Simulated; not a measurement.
# Vibrational modes of CH₄

CH₄ (space group I4̄3m, No. 217). The arrows show how the atoms move in two of the vibrations at the zone centre; half a period later all arrows turn round. Modes computed with LDA by linear response (a plane-wave cutoff of 1007 eV and 8 × 8 × 8 k-points).

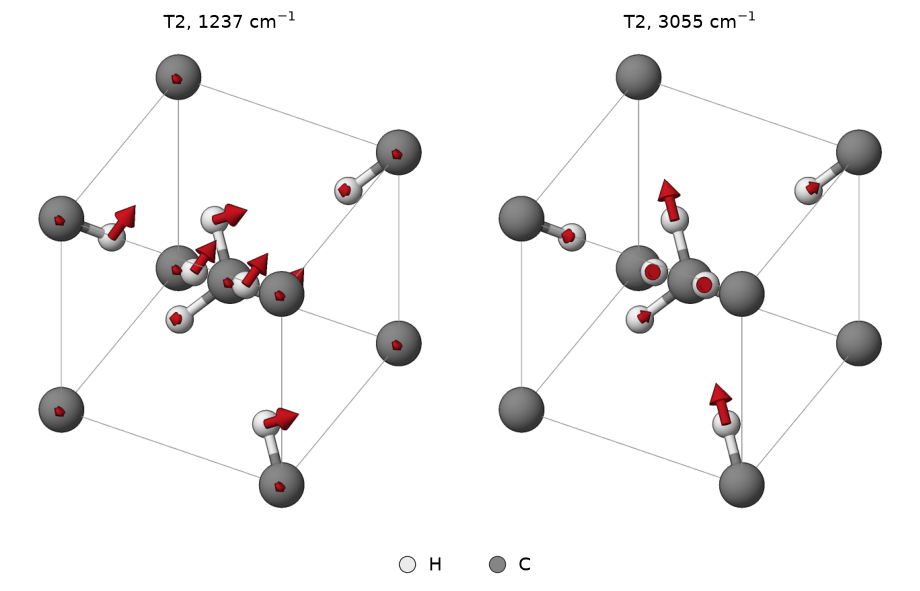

- The T2 mode at 1237 cm⁻¹ is threefold, so the motion can also point elsewhere; in it H has 84 % of the kinetic energy. It absorbs infrared light.
- The T2 mode at 3055 cm⁻¹ is threefold, so the motion can also point elsewhere; in it H has 91 % of the kinetic energy. It is seen in Raman scattering.
- The electric field that a polar vibration sets up near the zone centre splits off a longitudinal mode at a higher frequency, which isn't drawn here.

The structure is taken as given: this run doesn't tell whether it is the form that the compound takes at room conditions.

Cost of the run (DFPT phonons and Raman tensors, LDA, H4C, 5 atoms, k-mesh 8×8×8, cutoff 1006.8 eV): 47 s of wall time on 4 threads of Intel Xeon Platinum 8259CL at 2.50GHz (Skylake/Cascade Lake), shared host.
